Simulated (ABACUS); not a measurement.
# GaAs: single-point calculation at one volume of an equation of state (part 1 of 2)

System: GaAs (F-43m, 2 atoms in the cell).
Method: Kohn-Sham DFT of a periodic cell, LDA, GBRV ultrasoft 1.5 LDA, no spin polarisation (ABACUS 3.10.1).

The structure derives from an entry of the Crystallography Open Database. It belongs to a series of runs on one base structure; here: volume scaled by 0.98.

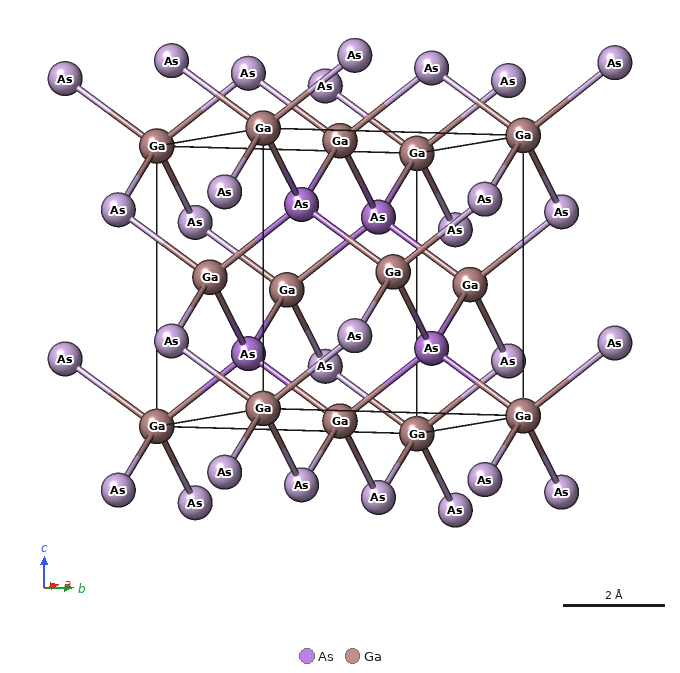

**Figure 1.** The structure as given in the input (ball-and-stick view of the cell 4 times as large as that of the calculation, set on its symmetry axes, seen at an oblique angle; neighbours outside the cell are drawn fainter).

**Input file**
```python
"""ABACUS run from a structure file: ASE reads it, the script writes STRU, KPT and INPUT."""
import re
import subprocess
from ase.io import read
from ase.units import Bohr

atoms = read("POSCAR")
atoms = atoms[(-atoms.numbers).argsort(kind="stable")]  # ABACUS lists atoms element by element
pseudo = {'As': 'as_lda_v1.uspp.F.UPF', 'Ga': 'ga_lda_v1.4.uspp.F.UPF'}
orbital = {}
magmoms = None
kmesh = [6, 6, 6]
params = {
    'suffix': 'GaAs',
    'calculation': 'scf',
    'basis_type': 'pw',
    'pseudo_dir': './',
    'symmetry': 1,
    'dft_functional': 'pz',
    'ecutwfc': 40,
    'pseudo_rcut': 10,
    'nspin': 1,
    'nbands': 16,
    'ks_solver': 'dav',
    'smearing_method': 'fd',
    'smearing_sigma': 0.00367493,
    'scf_thr': 1e-08,
    'scf_nmax': 100,
    'mixing_type': 'broyden',
    'mixing_beta': 0.7,
    'cal_force': 1,
    'cal_stress': 1,
    'ecutrho': 320,
    'kpar': 4,
}

symbols = atoms.get_chemical_symbols()
elements = list(dict.fromkeys(symbols))
lines = ["ATOMIC_SPECIES"] + [f"{e} {atoms.get_masses()[symbols.index(e)]:.4f} {pseudo[e]}" for e in elements]
if orbital:
    lines += ["", "NUMERICAL_ORBITAL"] + [orbital[e] for e in elements]
lines += ["", "LATTICE_CONSTANT", f"{1 / Bohr:.10f}", "", "LATTICE_VECTORS"]
lines += [" ".join(f"{x:.10f}" for x in v) for v in atoms.cell]
lines += ["", "ATOMIC_POSITIONS", "Direct"]
for e in elements:
    lines += ["", e, "0.0", str(symbols.count(e))]
    for i, p in enumerate(atoms.get_scaled_positions(wrap=False)):
        if symbols[i] == e:
            mag = "" if magmoms is None else " mag " + " ".join(str(x) for x in (magmoms[i] if isinstance(magmoms[i], list) else [magmoms[i]]))
            lines.append(" ".join(f"{x:.10f}" for x in p) + " 1 1 1" + mag)
open("STRU", "w").write("\n".join(lines) + "\n")
open("KPT", "w").write("K_POINTS\n0\nGamma\n%d %d %d 0 0 0\n" % tuple(kmesh))
open("INPUT", "w").write("INPUT_PARAMETERS\n" + "".join(f"{k:<20s}{v}\n" for k, v in params.items()))

done = subprocess.run(['mpirun', '-np', '4', 'abacus'])
if done.returncode:
    raise SystemExit(done.returncode)
log = open("OUT.GaAs/running_scf.log").read()
print("final energy (eV):", re.findall(r"FINAL_ETOT_IS (\S+)", log))
```

**File POSCAR**
```
GaAs
1.0
    0.0000000000      2.8078772807      2.8078772807
    2.8078772807      0.0000000000      2.8078772807
    2.8078772807      2.8078772807      0.0000000000
As Ga
1 1
Direct
    0.7500000000      0.7500000000      0.7500000000
    0.0000000000      0.0000000000      0.0000000000
```

**File INPUT**
```
INPUT_PARAMETERS
suffix              GaAs
calculation         scf
basis_type          pw
pseudo_dir          ./
symmetry            1
dft_functional      pz
ecutwfc             40
pseudo_rcut         10
nspin               1
nbands              16
ks_solver           dav
smearing_method     fd
smearing_sigma      0.00367493
scf_thr             1e-08
scf_nmax            100
mixing_type         broyden
mixing_beta         0.7
cal_force           1
cal_stress          1
ecutrho             320
kpar                4
```

**File STRU**
```
ATOMIC_SPECIES
As 74.9216 as_lda_v1.uspp.F.UPF
Ga 69.7230 ga_lda_v1.4.uspp.F.UPF

LATTICE_CONSTANT
1.8897261258

LATTICE_VECTORS
0.0000000000 2.8078772807 2.8078772807
2.8078772807 0.0000000000 2.8078772807
2.8078772807 2.8078772807 0.0000000000

ATOMIC_POSITIONS
Direct

As
0.0
1
0.7500000000 0.7500000000 0.7500000000 1 1 1

Ga
0.0
1
0.0000000000 0.0000000000 -0.0000000000 1 1 1
```

**File KPT**
```
K_POINTS
0
Gamma
6 6 6 0 0 0
```

Run on 4 threads of Intel Xeon @ 2.50GHz (Skylake/Cascade Lake), 16 GiB of memory available, shared host.

Run as:
```bash
OMP_NUM_THREADS=1 python run_abacus.py > log
```

**What the program printed**
```
ABACUS v3.10.1

               Atomic-orbital Based Ab-initio Computation at UStc

 ------------------------------------------------------------------------------------

 READING GENERAL INFORMATION
                           global_out_dir = OUT.GaAs/
                           global_in_card = INPUT
                               pseudo_dir = ./
                              orbital_dir =
                                    DSIZE = 4
                                    GSIZE = 1

 READING UNITCELL INFORMATION
                                    ntype = 2
                  lattice constant (Bohr) = 1.88973
              lattice constant (Angstrom) = 1

 READING ATOM TYPE 1
                               atom label = As
                      L=0, number of zeta = 1
                      L=1, number of zeta = 1
                      L=2, number of zeta = 1
             number of atom for this type = 1

 READING ATOM TYPE 2
                               atom label = Ga
                      L=0, number of zeta = 1
                      L=1, number of zeta = 1
                      L=2, number of zeta = 1
             number of atom for this type = 1

                        TOTAL ATOM NUMBER = 2
DIRECT COORDINATES
    atom                   x                   y                   z     mag                  vx                  vy                  vz
taud_As1            0.7500000000        0.7500000000        0.7500000000  0.0000        0.0000000000        0.0000000000        0.0000000000
taud_Ga1            0.0000000000        0.0000000000        0.0000000000  0.0000        0.0000000000        0.0000000000        0.0000000000

                          Volume (Bohr^3) = 298.786
                             Volume (A^3) = 44.2755

 Lattice vectors: (Cartesian coordinate: in unit of a_0)
                   +0            +2.80788            +2.80788
             +2.80788                  +0            +2.80788
             +2.80788            +2.80788                  +0
 Reciprocal vectors: (Cartesian coordinate: in unit of 2 pi/a_0)
             -0.17807            +0.17807            +0.17807
             +0.17807            -0.17807            +0.17807
             +0.17807            +0.17807            -0.17807
 The esolver type has been set to : ksdft_pw

                PAO radial cut off (Bohr) = 10

 Read in pseudopotential file is as_lda_v1.uspp.F.UPF
                     pseudopotential type = US
          exchange-correlation functional = PZ
                 nonlocal core correction = 1
                        valence electrons = 5
                                     lmax = 2
                           number of zeta = 2
                     number of projectors = 6
                           L of projector = 0
                           L of projector = 0
                           L of projector = 1
                           L of projector = 1
                           L of projector = 2
                           L of projector = 2
                PAO radial cut off (Bohr) = 10

 Read in pseudopotential file is ga_lda_v1.4.uspp.F.UPF
                     pseudopotential type = US
          exchange-correlation functional = PZ
                 nonlocal core correction = 1
                        valence electrons = 19
                                     lmax = 2
                           number of zeta = 4
                     number of projectors = 6
                           L of projector = 0
                           L of projector = 0
                           L of projector = 1
                           L of projector = 1
                           L of projector = 2
                           L of projector = 2
     initial pseudo atomic orbital number = 16

 SETUP THE ELECTRONS NUMBER
            electron number of element As = 5
      total electron number of element As = 5
            electron number of element Ga = 19
      total electron number of element Ga = 19
            AUTOSET number of electrons:  = 24
                           occupied bands = 12
                                   NBANDS = 16
                                   NLOCAL = 18

%%%%%%%%%%%%%%%%%%%%%%%%%%%%%%%%%%%%%%%%%%%%%%%%%%%%%%%%%%%%%%%%%%%%%%%%%%%%%%%%%%%%%%%%%%%%%%%%%%%%%%%%%%
 Warning: the number of valence electrons in pseudopotential > 3 for Ga: [Ar] 3d10 4s2 4p1
 Pseudopotentials with additional electrons can yield (more) accurate outcomes, but may be less efficient.
 If you're confident that your chosen pseudopotential is appropriate, you can safely ignore this warning.
%%%%%%%%%%%%%%%%%%%%%%%%%%%%%%%%%%%%%%%%%%%%%%%%%%%%%%%%%%%%%%%%%%%%%%%%%%%%%%%%%%%%%%%%%%%%%%%%%%%%%%%%%%

 SETUP THE PLANE WAVE BASIS
 energy cutoff for charge/potential (unit:Ry) = 160
            fft grid for charge/potential = [ 32, 32, 32 ]
                        fft grid division = [ 1, 1, 1 ]
        big fft grid for charge/potential = [ 45, 45, 45 ]
                                     nbxx = 91125
                                     nrxx = 32768

 SETUP PLANE WAVES FOR CHARGE/POTENTIAL
                    number of plane waves = 10177
                         number of sticks = 625

 PARALLEL PW FOR CHARGE/POTENTIAL
     PROC   COLUMNS(POT)             PW
        1            625          10177
 --------------- sum -------------------
        1            625          10177
                            number of |g| = 154
                                  max |g| = 14.4593
                                  min |g| = 0

 energy cutoff for dense charge/potential (unit:Ry) = 320
      fft grid for dense charge/potential = [ 45, 45, 45 ]
                                     nrxx = 91125

 SETUP PLANE WAVES FOR dense CHARGE/POTENTIAL
                    number of plane waves = 28811
                         number of sticks = 1237

 PARALLEL PW FOR dense CHARGE/POTENTIAL
     PROC   COLUMNS(POT)             PW
        1           1237          28811
 --------------- sum -------------------
        1           1237          28811
                            number of |g| = 307
                                  max |g| = 28.9187
                                  min |g| = 0

----------- Double Check Mixing Parameters Begin ------------
mixing_type: broyden
mixing_beta: 0.7
mixing_gg0: 1
mixing_gg0_min: 0.1
mixing_ndim: 8
----------- Double Check Mixing Parameters End ------------

 LATTICE VECTORS: (CARTESIAN COORDINATE: IN UNIT OF A0)
                   +0            +2.80788            +2.80788
             +2.80788                  +0            +2.80788
             +2.80788            +2.80788                  +0
                       right hand lattice = 1
                                   NORM_A = 3.97094
                                   NORM_B = 3.97094
                                   NORM_C = 3.97094
                           ALPHA (DEGREE) = 60
                           BETA  (DEGREE) = 60
                           GAMMA (DEGREE) = 60

 The lattice vectors have been changed (STRU_SIMPLE.cif)

(for optimal symmetric configuration:)
                             BRAVAIS TYPE = 3
                     BRAVAIS LATTICE NAME = 03. Cubic F (face-centered)
                                    ibrav = 3
                                    IBRAV = 3
                                  BRAVAIS = FACE CENTERED CUBIC
                       LATTICE CONSTANT A = 5.61575
Original cell was already a primitive cell.
                        ROTATION MATRICES = 48
              PURE POINT GROUP OPERATIONS = 24
                   SPACE GROUP OPERATIONS = 24
                                       C2 = 3
                                       C3 = 8
                                       C4 = 0
                                       C6 = 0
                                       S1 = 6
                                       S3 = 0
                                       S4 = 6
                                       S6 = 0
                              POINT GROUP = T_d
                                       C2 = 3
                                       C3 = 8
                                       C4 = 0
                                       C6 = 0
                                       S1 = 6
                                       S3 = 0
                                       S4 = 6
                                       S6 = 0
               POINT GROUP IN SPACE GROUP = T_d
```
